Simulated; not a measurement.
# GaAs (F-43m): zone-centre modes against carrier density, part 2 of 2

Aim: how far do free carriers move the optical modes of GaAs (F-43m)?

DFT LDA, scalar-relativistic, plane waves, PAW; PAW set soft_1.

So far. Step 3 (Tight relaxation): The forces vanish by symmetry and the pressure is 0.003 GPa, within the tolerances set. The cell now holds 21.99 Å³/atom. Step 4 (Ground state of a member: no carriers): The forces vanish by symmetry. The relaxed cell has a = 5.603 Å (conventional setting).

### 5. Modes of this member: no carriers

The force constants come from the linear response of the density to a displacement.

The zone-centre modes follow for no carriers.

File input.yaml:

```yaml
crystal:
  lattice:
    - [0.0, 2.8015629863, 2.8015629863]
    - [2.8015629863, 0.0, 2.8015629863]
    - [2.8015629863, 2.8015629863, 0.0]
  atoms:
    - { symbol: Ga, position: [0.0, 0.0, 0.0] }
    - { symbol: As, position: [0.75, 0.75, 0.75] }
kpoints:
  mp_grid: { grid: [30, 30, 30] }
hamiltonian:
  xc: lda
  pseudopotentials: { kind: paw, paw: { folder: soft_1 }, xc_functional: pbe }
scf:
  occupations: { method: fermi_dirac, width: 0.03 }
output:
  eigenvalues: true
phonons:
  method: dfpt
```

Launch:

```bash
$ dft run input.yaml --threads 8 --pin off --max-ram 16384MiB --backend cpu --events-out ev --progress --plain --runs-dir out
```

Numbers of over 12 decimals in the logs are rounded to 6 here.

Log:

```text
zone centre: on kpoints.mp_grid the ground state, and the responses unless they are solved on pairs of k-points, stand on 1992 of the mesh's 27000 k-points, reduced under 8 symmetry operations, with k and −k counted as one. Each operation leaves every solved displacement unchanged or reverses it
[...]
Crystal: 2 atoms, lattice volume = 43.978 Å³
Basis set: ecut = 420 eV, 869 PW (Γ), exchange–correlation on 54×54×54 points (8 copies of the dense FFT grid, shifted against one another)
Bands: 18, of which v1, the nominal top of the filled ones, is band 14 counted from 1 (13 counted from 0)
Symmetry: 24 space group operations
k-points: 1992 of 27000 (irreducible under 8 space group operations, time reversal used)
[...]
SCF iter   1: F=—  HF=-8481.461312 eV  |F-HF|=—  |Δ(HF+E_count)|=         —  Δρ=4.25e-2  dr2=4.98e-1  ethr=3.10e-3  ⟨swp⟩=5.9  Hψ=175623  notcnv=0
[...]
SCF iter  10: F=-8481.307526 eV  HF=-8481.307526 eV  |F-HF|=3.64e-12  |Δ(HF+E_count)|=  1.82e-12  Δρ=2.74e-8  dr2=2.72e-13  ethr=1.00e-12  ⟨swp⟩=5.2  Hψ=157189  notcnv=0
SCF 1 converged in 10 iterations: F = -8481.307526 eV  dr2 = 2.72e-13
[...]
DFPT response loops at Γ: preconditioner auto → Kerker (q_TF=auto, 2.531 Å⁻¹) (partly filled bands, converged f_vac=0.067); β = 1.00, the filter's whole step (`scf.mixing.beta` (0.50) is not read by the response loops under this deck's `scf.mixing.preconditioner`; to damp them name `kerker` or `kerker_dos`, under which they read `scf.mixing.beta`, and type it under 1.00, their step now; both keys bind the ground state too); Broyden in place of MSR1
SCF converged after 10 iterations
Free energy (F): -8481.307526 eV
[...]
Internal energy: -8481.307526 eV  (E = F + TS)
E sigma→0 (E₀):  -8481.307526 eV
Entropy (-TS):   -0.000000 eV (-0.000 meV/atom)
Fermi energy:    8.268504 eV
[...]
--- Band table (eV; the first three rows and the last of 1992) ---
  k-point 0: bands = [... 10 lower, -5.0044, 7.9731, 7.9731, 7.9731, 8.4642, 11.6703, 11.6703, 11.6703]
  k-point 1: bands = [... 10 lower, -4.9907, 7.5983, 7.9529, 7.9529, 8.7807, 11.6860, 11.7001, 11.7001]
  k-point 2: bands = [... 10 lower, -4.9498, 7.0232, 7.8949, 7.8949, 9.1692, 11.7547, 11.7854, 11.7854]
  k-point 1991: bands = [... 10 lower, -2.3319, 1.1724, 4.2992, 4.4876, 12.4626, 12.5360, 13.5398, 14.0542]
--- Phonons (Γ-DFPT): 2 representative perturbations + reference, on 1992 of 27000 k-points (Σ response iterations 6) ---
  k mesh reduced under 8 symmetry operations, with k and −k counted as one. Each operation leaves every solved displacement unchanged or reverses it
  ASR residual: 1.700e-5 → 0.000e0 eV/Å²; symmetrization residual: 1.537e-6 eV/Å²
  ASR residual per site (eV/Å²): 1.70e-5 1.40e-5
  Γ frequencies (cm⁻¹): 0.00 0.00 0.00 268.71 268.71 268.71
  non-analytic LO–TO correction: not included (Born effective charges unavailable; polar crystals: no LO–TO splitting at Γ)
```

It took 2.3 min on 8 threads of Arm Neoverse N1, shared host; peak memory 4.6 GiB.

Numbers from this step:

| Property | Result |
| --- | --- |
| sum-rule residual before enforcement | 1.70e-5 eV/Å² |
| point group | -43m |
| highest optical mode at the zone centre (no LO-TO term) | 268.7 cm⁻¹ |
| lowest optical zone-centre mode | 268.7 cm⁻¹ |

Without the LO-TO term. Patterns of degenerate modes are one choice out of their space. Modes at Γ, with each element's share of the kinetic energy:

```csv
mode,frequency (cm⁻¹),symmetry,Ga %,As %
1,0.0,acoustic,48,52
2,0.0,acoustic,48,52
3,0.0,acoustic,48,52
4,268.7,T2,52,48
5,268.7,T2,52,48
6,268.7,T2,52,48
```

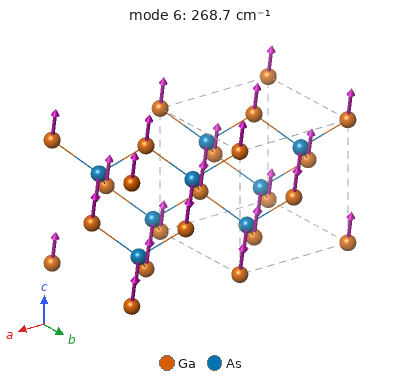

Displacement patterns of mode 6 at Γ; arrows are exaggerated. Bonds to atoms that aren't drawn are left out. 2×1×1 conventional cells are drawn. Some periodic images of atoms are drawn too.

The optical mode without the LO-TO term lies at 268.7 cm⁻¹.

### 6. Ground state of a member: 15 × 10²⁰ holes per cm³

The cell of the neutral crystal is kept with 15 × 10²⁰ holes per cm³, balanced by a uniform background. The bands are sampled on 30×30×30 points with Fermi-Dirac filling of 0.03 eV.

Changes to input.yaml since step 5:

```diff
@@ -8,2 +8,3 @@
     - { symbol: As, position: [0.75, 0.75, 0.75] }
+total_charge: 0.065966
 kpoints:
@@ -16,4 +17,4 @@
 output:
+  forces: true
+  stress: true
   eigenvalues: true
-phonons:
-  method: dfpt
```

Log:

```text
[...]
Crystal: 2 atoms, lattice volume = 43.978 Å³
Basis set: ecut = 420 eV, 869 PW (Γ)
Bands: 18, of which v1, the nominal top of the filled ones, is band 14 counted from 1 (13 counted from 0)
Symmetry: 24 space group operations
[...]
k-points: 752 of 27000 (time reversal used)
[...]
--- Band table (eV; the first three rows and the last of 752) ---
  k-point 0: bands = [... 10 lower, -5.0187, 7.9528, 7.9528, 7.9528, 8.4549, 11.6826, 11.6826, 11.6826]
  k-point 1: bands = [... 10 lower, -5.0051, 7.5816, 7.9328, 7.9328, 8.7685, 11.6981, 11.7122, 11.7122]
  k-point 2: bands = [... 10 lower, -4.9643, 7.0085, 7.8753, 7.8753, 9.1575, 11.7659, 11.7969, 11.7969]
  k-point 751: bands = [... 10 lower, -2.3605, 1.1709, 4.3014, 4.4920, 12.4801, 12.5312, 13.5540, 14.0748]
[key lines of the parts left out:]
SCF converged after 9 iterations
Free energy (F): -8481.818245 eV
Fermi energy:    7.586347 eV
P = ⅓ Tr σ = 0.2313 GPa (2.313 kbar)
```

Run time: 15 s. Hardware: 8 threads; peak memory 0.89 GiB.

The forces vanish by symmetry.

### 7. Modes of this member: 15 × 10²⁰ holes per cm³

The zone-centre modes follow for 15 × 10²⁰ holes per cm³.

Changes to input.yaml since step 6:

```diff
@@ -17,4 +17,4 @@
 output:
-  forces: true
-  stress: true
   eigenvalues: true
+phonons:
+  method: dfpt
```

Log:

```text
[...]
Crystal: 2 atoms, lattice volume = 43.978 Å³
Basis set: ecut = 420 eV, 869 PW (Γ), exchange–correlation on 54×54×54 points (8 copies of the dense FFT grid, shifted against one another)
Bands: 18, of which v1, the nominal top of the filled ones, is band 14 counted from 1 (13 counted from 0)
Symmetry: 24 space group operations
k-points: 1992 of 27000 (irreducible under 8 space group operations, time reversal used)
[...]
k-point 1: bands = [... 10 lower, -5.0051, 7.5816, 7.9328, 7.9328, 8.7685, 11.6981, 11.7122, 11.7122]
  k-point 2: bands = [... 10 lower, -4.9643, 7.0085, 7.8753, 7.8753, 9.1575, 11.7659, 11.7969, 11.7969]
  k-point 1991: bands = [... 10 lower, -2.3605, 1.1709, 4.3015, 4.4920, 12.4802, 12.5312, 13.5540, 14.0748]
[...]
ASR residual: 5.225e-5 → 0.000e0 eV/Å²; symmetrization residual: 1.024e-6 eV/Å²
  ASR residual per site (eV/Å²): 5.22e-5 7.79e-6
  Γ frequencies (cm⁻¹): 0.00 0.00 0.00 251.34 251.34 251.34
[...]
[key lines of the parts left out:]
SCF converged after 13 iterations
Free energy (F): -8481.818246 eV
Fermi energy:    7.586343 eV
```

Run time: 2.5 min. Hardware: 8 threads; peak memory 4.5 GiB.

This step gave:

```yaml
sum_rule_residual_before_enforcement: 5.22e-5 eV/Å²
highest_optical_mode_at_the_zone_centre_no_lo_to_term: 251.3 cm⁻¹
lowest_optical_zone_centre_mode: 251.3 cm⁻¹
```

Without the LO-TO term. Patterns of degenerate modes are one choice out of their space. The modes at Γ (shares of kinetic energy by element, %):

```csv
mode,frequency (cm⁻¹),symmetry,Ga %,As %
1,0.0,acoustic,48,52
2,0.0,acoustic,48,52
3,0.0,acoustic,48,52
4,251.3,T2,52,48
5,251.3,T2,52,48
6,251.3,T2,52,48
```

The optical mode without the LO-TO term lies at 251.3 cm⁻¹.

For the highest optical mode at the zone centre (no LO-TO term), step 5 gave 269 cm⁻¹; this run, with carriers -15 × 10²⁰ cm⁻³, gives 251 cm⁻¹ (-6 %).

### 8. A check on a coarser mesh: 2 × 10²⁰ holes per cm³

To see what the mesh is worth, the run for 2 × 10²⁰ holes per cm³ is repeated on 24×24×24 points.

Changes to input.yaml since step 7:

```diff
@@ -8,5 +8,5 @@
     - { symbol: As, position: [0.75, 0.75, 0.75] }
-total_charge: 0.065966
+total_charge: 0.008796
 kpoints:
-  mp_grid: { grid: [30, 30, 30] }
+  mp_grid: { grid: [24, 24, 24] }
 hamiltonian:
```

Log:

```text
[...]
Crystal: 2 atoms, lattice volume = 43.978 Å³
Basis set: ecut = 420 eV, 869 PW (Γ), exchange–correlation on 54×54×54 points (8 copies of the dense FFT grid, shifted against one another)
Bands: 18, of which v1, the nominal top of the filled ones, is band 14 counted from 1 (13 counted from 0)
Symmetry: 24 space group operations
k-points: 1063 of 13824 (irreducible under 8 space group operations, time reversal used)
[...]
k-point 1: bands = [... 10 lower, -4.9851, 7.4581, 7.9388, 7.9388, 8.8832, 11.6981, 11.7182, 11.7182]
  k-point 2: bands = [... 10 lower, -4.9214, 6.7194, 7.8511, 7.8511, 9.3203, 11.8254, 11.8470, 11.8470]
  k-point 1062: bands = [... 10 lower, -2.3352, 1.1747, 4.2908, 4.4818, 12.6298, 12.6358, 13.3661, 13.9480]
[...]
ASR residual: 6.270e-5 → 0.000e0 eV/Å²; symmetrization residual: 3.835e-6 eV/Å²
  ASR residual per site (eV/Å²): 6.27e-5 3.15e-5
  Γ frequencies (cm⁻¹): 0.00 0.00 0.00 261.58 261.58 261.58
[...]
[key lines of the parts left out:]
SCF converged after 12 iterations
Free energy (F): -8481.377316 eV
Fermi energy:    7.876652 eV
```

Elapsed: 77 s, on 8 threads; peak memory 2.6 GiB; 9.2 min of CPU time.

This step gave:

```yaml
sum_rule_residual_before_enforcement: 6.27e-5 eV/Å²
highest_optical_mode_at_the_zone_centre_no_lo_to_term: 261.6 cm⁻¹
lowest_optical_zone_centre_mode: 261.6 cm⁻¹
```

The highest mode comes at 261.6 cm⁻¹, against 261.2 cm⁻¹ on 30×30×30 points.

### 9. A check on a coarser mesh: 10 × 10²⁰ holes per cm³

To see what the mesh is worth, the run for 10 × 10²⁰ holes per cm³ is repeated on 24×24×24 points.

Changes to input.yaml since step 8:

```diff
@@ -8,3 +8,3 @@
     - { symbol: As, position: [0.75, 0.75, 0.75] }
-total_charge: 0.008796
+total_charge: 0.043978
 kpoints:
```

Log:

```text
[...]
Crystal: 2 atoms, lattice volume = 43.978 Å³
Basis set: ecut = 420 eV, 869 PW (Γ), exchange–correlation on 54×54×54 points (8 copies of the dense FFT grid, shifted against one another)
Bands: 18, of which v1, the nominal top of the filled ones, is band 14 counted from 1 (13 counted from 0)
Symmetry: 24 space group operations
k-points: 1063 of 13824 (irreducible under 8 space group operations, time reversal used)
[...]
k-point 1: bands = [... 10 lower, -4.9928, 7.4494, 7.9281, 7.9281, 8.8765, 11.7045, 11.7246, 11.7246]
  k-point 2: bands = [... 10 lower, -4.9292, 6.7119, 7.8408, 7.8408, 9.3147, 11.8309, 11.8529, 11.8529]
  k-point 1062: bands = [... 10 lower, -2.3506, 1.1738, 4.2921, 4.4842, 12.6318, 12.6390, 13.3738, 13.9604]
[...]
ASR residual: 1.464e-4 → 0.000e0 eV/Å²; symmetrization residual: 3.624e-6 eV/Å²
  ASR residual per site (eV/Å²): 1.46e-4 1.45e-5
  Γ frequencies (cm⁻¹): 0.00 0.00 0.00 254.42 254.42 254.42
[...]
[key lines of the parts left out:]
SCF converged after 12 iterations
Free energy (F): -8481.650507 eV
Fermi energy:    7.676751 eV
```

The job ended after 77 s (8 threads; peak memory 2.6 GiB).

Numbers from this step:

```
sum-rule residual before enforcement                    : 1.46e-4 eV/Å²
highest optical mode at the zone centre (no LO-TO term) : 254.4 cm⁻¹
lowest optical zone-centre mode                         : 254.4 cm⁻¹
```

The highest mode comes at 254.4 cm⁻¹, against 254.7 cm⁻¹ on 30×30×30 points.

### 10. All members side by side

The members are set side by side, also those not shown above.

Electrons count positive and holes negative; without the LO-TO term; modes are tracked from the neutral crystal by their patterns, and those within 0.3 cm⁻¹ of each other stand once; the cell of the neutral crystal is kept and the atoms are relaxed where symmetry leaves them free; all runs use 30×30×30 k points and Fermi-Dirac smearing of 0.03 eV. Optical modes along the series:

```csv
carriers (10²⁰ cm⁻³),mode 4 T2 (cm⁻¹)
-15,251.3
-10,254.7
-6,256.6
-4,258.2
-2,261.2
-1,263.6
0,268.7
```

### 11. Outcome

| Item | Value |
| --- | --- |
| members | 7 |
| mode | mode 4 T2 |
| its frequency without carriers | 268.71 cm⁻¹ |
| its frequency at -15 × 10²⁰ cm⁻³ | 251.34 cm⁻¹ |

In words: At 15 × 10²⁰ holes per cm³ the optical mode has moved by -17.37 cm⁻¹ from 268.71 cm⁻¹. At 2 and 10 × 10²⁰ cm⁻³ the coarser mesh moves the optical modes by up to 0.42 cm⁻¹, a measure of the error left by the mesh there. The response is adiabatic: the carriers follow the ions at once. Where they cannot, as for a zone-centre mode faster than their scattering, measured shifts differ, and line shapes are not given here. A static distortion lets holes move between the bands that it splits, which a fast mode allows only in part, so this softening can be well above the one seen in Raman spectra. The background stands for dopants without their size, scattering or local bonds, and the cell is that of the neutral crystal, although carriers also change the volume at rest, which would shift the modes as well. Spin-orbit coupling, which splits the valence bands that hold the holes, is left out. In a polar crystal the carriers also screen the field of the longitudinal modes, often the largest effect; only modes without that field are treated here. These are harmonic frequencies of a static lattice, with warm electrons: anharmonic shifts, linewidths and thermal expansion are left out. The PAW files were made for PBE; the program adapts parts of them to the functional of the run, but their partial waves stay those of PBE, an approximation that was not tested in this session. Only the zone centre was solved, so an instability at another wavevector cannot show here.

[Logs are printed without paths, hosts, clocks, repeated set-up lines and the standing remarks that a program may print on its own settings, such as how far it seeks lower states.]

[Hosts, paths, dates, database ids (printed as entryN), source tags and the programs' standing remarks are cut or masked in the printed files.]
